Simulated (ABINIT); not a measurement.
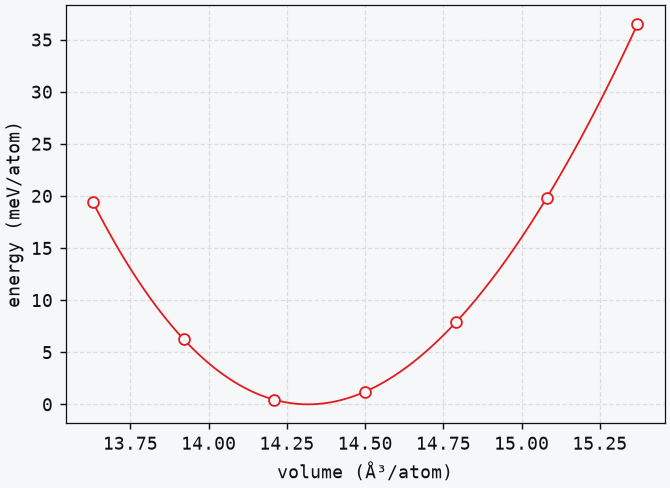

The figure shows the energy against volume for YN, space group Fm-3m (No. 225).

Cell as given: a = 3.449 Å, b = 3.449 Å, c = 3.449 Å, α = 60.00°, β = 60.00°, γ = 60.00°; 2 atoms.

Computed with ABINIT 10.8.3: plane-wave DFT, no spin polarisation; energies at scaled volumes of the given cell, shape and fractions fixed, counted from the fit's minimum, third-order Birch-Murnaghan fit. Level: PBEsol.

- k mesh: 9×9×9
- occupations: Fermi–Dirac
- smearing width: 0.05 eV
- potentials: JTH PAW PBE v2.0
- wave cutoff: 707.5 eV
- program settings: ecut fine grid 1306.15 eV

Question: What equilibrium volume and bulk modulus follow from the curve?

Answer: A third-order Birch–Murnaghan fit gives V0 = 14.32 Å³/atom, B0 = 172 GPa and B′ = 4.5.

Keep in mind: pressures at fixed basis lie under the slope of the energies.

Time and hardware: the PBEsol equation of state behind this (2 atoms in its input) took 1.7 min of wall time on one thread of Intel Xeon 6975P-C (Granite Rapids). Command: `abinit run.abi > log 2>&1`. The host was shared with other jobs, which can slow a run.
